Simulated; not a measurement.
# C₂H₈AlBSi: one molecule under many settings

How do the results and run time of C₂H₈AlBSi respond when the settings are drawn wide?

Program: an electronic-structure code, Gaussian basis. Level of theory: the settings change from run to run. These are calculated values, not measurements.

### 1 The molecule

The structure was relaxed beforehand with PBE0-D4 in a triple-zeta def2 set.

SMILES `[AlH2][SiH]1CBC1`, 13 atoms, charge 0, spin multiplicity 1.

Atoms are counted from 1 here; the program's logs count them from 0.

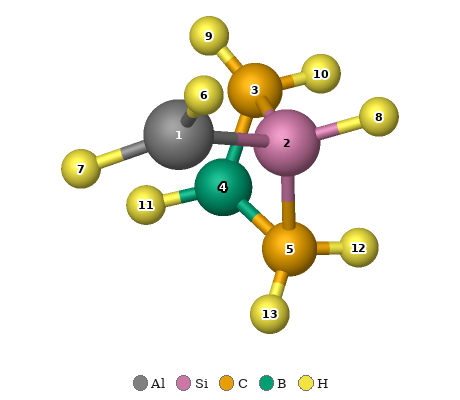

The structure; aluminium grey, silicon pink, carbon amber, boron teal, hydrogen yellow; atoms are numbered from 1 in the order of the file.

### 2 wB97X-V/def2-TZVPP

Set apart from the defaults: atoms shaken by 0.15 Å, density fitting with cc-pVTZ-jkfit, the search for lower states set to light.

in.yaml

```yaml
crystal:
  periodic: [false, false, false]
  atoms:
    - {symbol: Al, position_ang: [-2.286312, -0.082981, 0.267251]}
    - {symbol: Si, position_ang: [-0.429437, -0.151583, 0.672124]}
    - {symbol: C, position_ang: [1.185203, 1.144017, 0.548812]}
    - {symbol: B, position_ang: [0.789969, 0.262881, -1.068672]}
    - {symbol: C, position_ang: [1.130263, -0.872164, -0.484107]}
    - {symbol: H, position_ang: [-3.447748, -0.223399, 1.121380]}
    - {symbol: H, position_ang: [-2.873011, 0.268435, -1.237661]}
    - {symbol: H, position_ang: [0.239678, -1.162634, 2.019149]}
    - {symbol: H, position_ang: [0.869183, 2.217889, 0.301837]}
    - {symbol: H, position_ang: [1.884813, 0.891492, 1.100450]}
    - {symbol: H, position_ang: [0.860707, 0.881803, -2.063070]}
    - {symbol: H, position_ang: [1.920740, -1.358345, -0.122962]}
    - {symbol: H, position_ang: [0.432861, -1.684015, -1.610839]}
basis:
  gaussian: {orbitals: def2-TZVPP, fitting: {mean_field: cc-pVTZ-jkfit}}
hamiltonian: {xc: {name: wB97X-V}}
scf: {lower_state_search: light}
```

Started as:

```
$ dft run in.yaml --threads 4 --pin off --events-out ev --progress --plain --max-ram 10444MiB
```

Standard output:

```text
Functional definition: wB97X-V
  name "wB97X-V"
  cite "Mardirossian & Head-Gordon, Phys. Chem. Chem. Phys. 16, 9904 (2014) doi:10.1039/C3CP54374A"
  cite "Becke, J. Chem. Phys. 107, 8554 (1997) doi:10.1063/1.475007"
  cite "Vydrov & Van Voorhis, J. Chem. Phys. 133, 244103 (2010) doi:10.1063/1.3521275"
  parameter omega = 0.3/bohr
  parameter cx = 0.167
  parameter cx1 = 0.603
  parameter cx2 = 1.194
  parameter css0 = 0.556
  parameter css1 = -0.257
  parameter cos0 = 1.219
  parameter cos1 = -1.850
  parameter b = 6.0
  parameter c = 0.01
  exchange = spin_sum(e_x_unif_sr(omega)*poly(b97_u_x, 1 - cx, cx1, cx2)) + cx*exact_x_sr(omega) + exact_x_lr(omega)
  correlation = spin_sum(e_c_pw_same_spin*poly(b97_u_same, css0, css1))
      + integral(e_c_pw_opposite_spin*poly(b97_u_opposite, cos0, cos1)) + vv10(b, c)
719 factors; integrals over basis functions are off by at most 9.9e-1 eV
719 factors; integrals over basis functions are off by at most 1.5e-6 eV
mean field evaluation 1: about -17332.8038 eV, gradient 6.2e1 eV
mean field evaluation 2: about -17325.1720 eV, gradient 7.8e1 eV
mean field evaluation 4: about -17342.7437 eV, gradient 3.6e0 eV
mean field evaluation 8: about -17342.7943 eV, gradient 1.6e-1 eV
mean field evaluation 16: about -17342.7953 eV, gradient 8.6e-4 eV
mean field -17342.79530262 eV, -637.3359720025 hartree, gradient 2.6e-5 eV, S^2 0.000000; 0 other end points of the search recorded, 0 dependent functions left out
reference -17342.79529998 eV, -637.3359719053 hartree; 26, 26 occupied and 263, 263 virtual orbitals, 719 factors
Total energy: -17342.79529998 eV, -637.3359719053 hartree
```

Wall time 3.5 s (4 threads of AMD EPYC 9R45, shared host); peak memory 1 GiB.

### 3 PBE/cc-pVTZ-DK

This run has charge +1, multiplicity 2, density fitting with cc-pVTZ-jkfit, D3(BJ) with three-body dispersion, high accuracy.

in.yaml

```yaml
crystal:
  periodic: [false, false, false]
  atoms:
    - {symbol: Al, position_ang: [-2.487045, -0.000091, 0.250274]}
    - {symbol: Si, position_ang: [-0.112633, -0.360239, 0.697290]}
    - {symbol: C, position_ang: [1.107030, 1.141565, 0.426335]}
    - {symbol: B, position_ang: [1.082797, 0.418394, -0.938386]}
    - {symbol: C, position_ang: [1.002452, -1.108404, -0.717507]}
    - {symbol: H, position_ang: [-3.598818, -0.339836, 1.333670]}
    - {symbol: H, position_ang: [-2.919654, 0.597249, -1.155568]}
    - {symbol: H, position_ang: [0.220279, -1.026684, 1.986586]}
    - {symbol: H, position_ang: [0.822909, 2.185857, 0.509230]}
    - {symbol: H, position_ang: [1.886968, 0.878790, 1.145111]}
    - {symbol: H, position_ang: [0.602074, 0.935370, -1.909259]}
    - {symbol: H, position_ang: [1.774620, -1.589900, -0.112479]}
    - {symbol: H, position_ang: [0.639221, -1.766569, -1.500398]}
basis:
  gaussian: {orbitals: cc-pVTZ-DK, fitting: {mean_field: cc-pVTZ-jkfit}}
total_charge: 1
magnetization: {spin_polarized: true, initial_magnetization: 1}
hamiltonian: {xc: {name: PBE}, dispersion: d3bjatm}
accuracy: high
output: {forces: true}
```

The command is unchanged.

Standard output (excerpt; [...] marks lines left out):

```text
Functional definition: PBE
  name "PBE"
  cite "Perdew, Burke & Ernzerhof, Phys. Rev. Lett. 77, 3865 (1996) doi:10.1103/PhysRevLett.77.3865"
  parent pbe
[...]
719 factors; integrals over basis functions are off by at most 7.5e-1 eV
[...]
mean field -17364.38033937 eV, -638.1292074722 hartree, gradient 8.0e-8 eV, S^2 0.753046; 6 other end points of the search recorded, 0 dependent functions left out
[...]
reference -17364.38034461 eV, -638.1292076647 hartree; 26, 25 occupied and 244, 245 virtual orbitals, 719 factors
Total energy: -17364.68427244 eV, -638.1403768064 hartree
Relativity: scalar
Atom 0 at    -2.487045    -0.000091     0.250274 Å, force    -1.324402     0.441190    -0.771629 eV/Å
Atom 1 at    -0.112633    -0.360239     0.697290 Å, force     1.575153    -0.313219     0.482747 eV/Å
Atom 2 at     1.107030     1.141565     0.426335 Å, force    -0.395986     1.047118     0.291746 eV/Å
Atom 3 at     1.082797     0.418394    -0.938386 Å, force    -0.365549    -0.152035     0.330056 eV/Å
Atom 4 at     1.002452    -1.108404    -0.717507 Å, force    -0.485729    -0.819363    -0.656840 eV/Å
Atom 5 at    -3.598818    -0.339836     1.333670 Å, force     0.278102    -0.203892     0.439117 eV/Å
Atom 6 at    -2.919654     0.597249    -1.155568 Å, force     0.329954     0.005197    -0.086881 eV/Å
Atom 7 at     0.220279    -1.026684     1.986586 Å, force    -0.116950    -0.046366     0.102770 eV/Å
Atom 8 at     0.822909     2.185857     0.509230 Å, force    -0.044961     0.182103     0.015654 eV/Å
Atom 9 at     1.886968     0.878790     1.145111 Å, force     0.188888     0.033053     0.194903 eV/Å
Atom 10 at     0.602074     0.935370    -1.909259 Å, force     0.240668     0.132579    -0.285043 eV/Å
Atom 11 at     1.774620    -1.589900    -0.112479 Å, force     0.178580    -0.190362     0.080942 eV/Å
Atom 12 at     0.639221    -1.766569    -1.500398 Å, force    -0.057770    -0.116004    -0.137542 eV/Å
Dipole moment:    -0.166150    -0.058209     0.137001 e Å
```

Run time: 6 s. Hardware: 4 threads of AMD EPYC 9R45, shared host; peak memory 0.79 GiB.

Largest force 1.677 eV/Å, ⟨S²⟩ 0.753.

### 4 PBE0-DH/def2-TZVP

Set apart from the defaults: a grid of angular degree 11, finite nuclei.

in.yaml, as its differences from that of step 3:

```diff
@@ -17,7 +17,4 @@
 basis:
-  gaussian: {orbitals: cc-pVTZ-DK, fitting: {mean_field: cc-pVTZ-jkfit}}
-total_charge: 1
-magnetization: {spin_polarized: true, initial_magnetization: 1}
-hamiltonian: {xc: {name: PBE}, dispersion: d3bjatm}
-accuracy: high
+  gaussian: {orbitals: def2-TZVP, final_grid: {core_spheres: 5, valence_spheres: 4, degree: 11}, nuclear_model: gaussian}
+hamiltonian: {xc: {name: PBE0-DH}}
 output: {forces: true}
```

Launched as before.

Standard output (excerpt; [...] marks lines left out):

```text
Functional definition: PBE0-DH
  name "PBE0-DH"
  cite "Brémond & Adamo, J. Chem. Phys. 135, 024106 (2011) doi:10.1063/1.3604569"
  cite "Perdew, Burke & Ernzerhof, Phys. Rev. Lett. 77, 3865 (1996) doi:10.1103/PhysRevLett.77.3865"
[...]
1429 factors; integrals over basis functions are off by at most 1.3e-3 eV
[...]
mean field -17341.92538677 eV, -637.3040031845 hartree, gradient 9.9e-6 eV, S^2 0.000000; 0 other end points of the search recorded, 0 dependent functions left out
13 core orbitals not correlated: weight in the atoms' cores, before any rotation towards them, 1.000 or more for the frozen orbitals, at most 0.000 for the correlated occupied ones
reference -17341.92541655 eV, -637.3040042791 hartree; 13, 13 occupied and 189, 189 virtual orbitals, 1429 factors
second order -21.22136890 eV of doubles, -0.00000000 eV of singles
[...]
Atom 3 at     1.082797     0.418394    -0.938386 Å, force     0.026744     0.083802    -0.106998 eV/Å
Atom 4 at     1.002452    -1.108404    -0.717507 Å, force    -0.033356    -0.081712     0.069750 eV/Å
Atom 5 at    -3.598818    -0.339836     1.333670 Å, force     0.052715     0.012194    -0.050303 eV/Å
Atom 6 at    -2.919654     0.597249    -1.155568 Å, force     0.031765    -0.022935     0.059882 eV/Å
Atom 7 at     0.220279    -1.026684     1.986586 Å, force    -0.051010     0.036504    -0.081919 eV/Å
Atom 8 at     0.822909     2.185857     0.509230 Å, force     0.026260    -0.093617     0.026245 eV/Å
Atom 9 at     1.886968     0.878790     1.145111 Å, force    -0.038728     0.043449    -0.044598 eV/Å
Atom 10 at     0.602074     0.935370    -1.909259 Å, force     0.035150    -0.034015     0.058602 eV/Å
Atom 11 at     1.774620    -1.589900    -0.112479 Å, force    -0.067445     0.067867    -0.062793 eV/Å
Atom 12 at     0.639221    -1.766569    -1.500398 Å, force     0.007731     0.038256     0.081521 eV/Å
Dipole moment:    -0.013480    -0.092779     0.177064 e Å
```

Wall time 2.6 s (4 threads of AMD EPYC 9R45, shared host); peak memory 0.69 GiB.

Largest force 0.154 eV/Å, dipole 0.96 D.

### 5 r2SCAN/cc-pVTZ

Set apart from the defaults: multiplicity 3, relativity set to scalar.

in.yaml, as its differences from that of step 4:

```diff
@@ -17,4 +17,5 @@
 basis:
-  gaussian: {orbitals: def2-TZVP, final_grid: {core_spheres: 5, valence_spheres: 4, degree: 11}, nuclear_model: gaussian}
-hamiltonian: {xc: {name: PBE0-DH}}
+  gaussian: {orbitals: cc-pVTZ}
+magnetization: {spin_polarized: true, initial_magnetization: 2}
+hamiltonian: {xc: {name: r2SCAN}, pseudopotentials: {relativity: scalar}}
 output: {forces: true}
```

The command is unchanged.

Standard output (excerpt; [...] marks lines left out):

```text
Functional definition: r2SCAN
  name "r2SCAN"
  cite "Furness, Kaplan, Ning, Perdew & Sun, J. Phys. Chem. Lett. 11, 8208 (2020) doi:10.1021/acs.jpclett.0c02405"
  cite "Furness, Kaplan, Ning, Perdew & Sun, J. Phys. Chem. Lett. 11, 9248 (2020) doi:10.1021/acs.jpclett.0c03077"
  parent r2scan
[...]
1568 factors; their error is unknown
[...]
mean field -17375.93730004 eV, -638.5539179431 hartree, gradient 3.0e-5 eV, S^2 2.009930; 8 other end points of the search recorded, 0 dependent functions left out
[...]
reference -17375.93732098 eV, -638.5539187125 hartree; 27, 25 occupied and 243, 245 virtual orbitals, 1568 factors
Total energy: -17375.93732098 eV, -638.5539187125 hartree
Relativity: scalar
Atom 0 at    -2.487045    -0.000091     0.250274 Å, force    -1.236385     0.190200    -0.274922 eV/Å
[...]
Atom 3 at     1.082797     0.418394    -0.938386 Å, force    -0.403870     0.038889    -0.091992 eV/Å
Atom 4 at     1.002452    -1.108404    -0.717507 Å, force    -0.105267    -0.383903    -0.394753 eV/Å
Atom 5 at    -3.598818    -0.339836     1.333670 Å, force     0.370265    -0.186660     0.364375 eV/Å
Atom 6 at    -2.919654     0.597249    -1.155568 Å, force     0.454632     0.022273    -0.153949 eV/Å
Atom 7 at     0.220279    -1.026684     1.986586 Å, force    -0.381693     0.005007     0.057376 eV/Å
Atom 8 at     0.822909     2.185857     0.509230 Å, force     0.000045    -0.080700     0.001691 eV/Å
Atom 9 at     1.886968     0.878790     1.145111 Å, force    -0.020810     0.020860     0.106069 eV/Å
Atom 10 at     0.602074     0.935370    -1.909259 Å, force     0.191764    -0.009674    -0.002635 eV/Å
Atom 11 at     1.774620    -1.589900    -0.112479 Å, force    -0.043230    -0.090874     0.042216 eV/Å
Atom 12 at     0.639221    -1.766569    -1.500398 Å, force     0.012619     0.041843     0.059747 eV/Å
Dipole moment:     0.673548    -0.095962     0.132684 e Å
```

Wall time 7.5 s (4 threads of AMD EPYC 9R45, shared host); peak memory 0.73 GiB.

Largest force 1.281 eV/Å, dipole 3.33 D, ⟨S²⟩ 2.010.

### 6 r2SCAN/aug-cc-pVTZ

This run has charge +1, multiplicity 2, density fitting with def2-universal-jkfit, D4 dispersion.

in.yaml, as its differences from that of step 5:

```diff
@@ -17,5 +17,5 @@
 basis:
-  gaussian: {orbitals: cc-pVTZ}
-magnetization: {spin_polarized: true, initial_magnetization: 2}
-hamiltonian: {xc: {name: r2SCAN}, pseudopotentials: {relativity: scalar}}
-output: {forces: true}
+  gaussian: {orbitals: aug-cc-pVTZ, fitting: {mean_field: def2-universal-jkfit}}
+total_charge: 1
+magnetization: {spin_polarized: true, initial_magnetization: 1}
+hamiltonian: {xc: {name: r2SCAN}, dispersion: d4}
```

Same command.

Standard output (excerpt; [...] marks lines left out):

```text
Functional definition: r2SCAN
  name "r2SCAN"
  cite "Furness, Kaplan, Ning, Perdew & Sun, J. Phys. Chem. Lett. 11, 8208 (2020) doi:10.1021/acs.jpclett.0c02405"
  cite "Furness, Kaplan, Ning, Perdew & Sun, J. Phys. Chem. Lett. 11, 9248 (2020) doi:10.1021/acs.jpclett.0c03077"
  parent r2scan
[...]
625 factors; integrals over basis functions are off by at most 1.2e0 eV
[...]
mean field -17343.72788412 eV, -637.3702437402 hartree, gradient 2.1e-5 eV, S^2 0.759570; 7 other end points of the search recorded, 0 dependent functions left out
reference -17343.72790694 eV, -637.3702445791 hartree; 26, 25 occupied and 396, 397 virtual orbitals, 625 factors
Total energy: -17343.79269390 eV, -637.3726254559 hartree
```

Wall time 13 s (4 threads of AMD EPYC 9R45, shared host); peak memory 1.4 GiB.

⟨S²⟩ 0.760.

(Continued in part 2 of 2.)
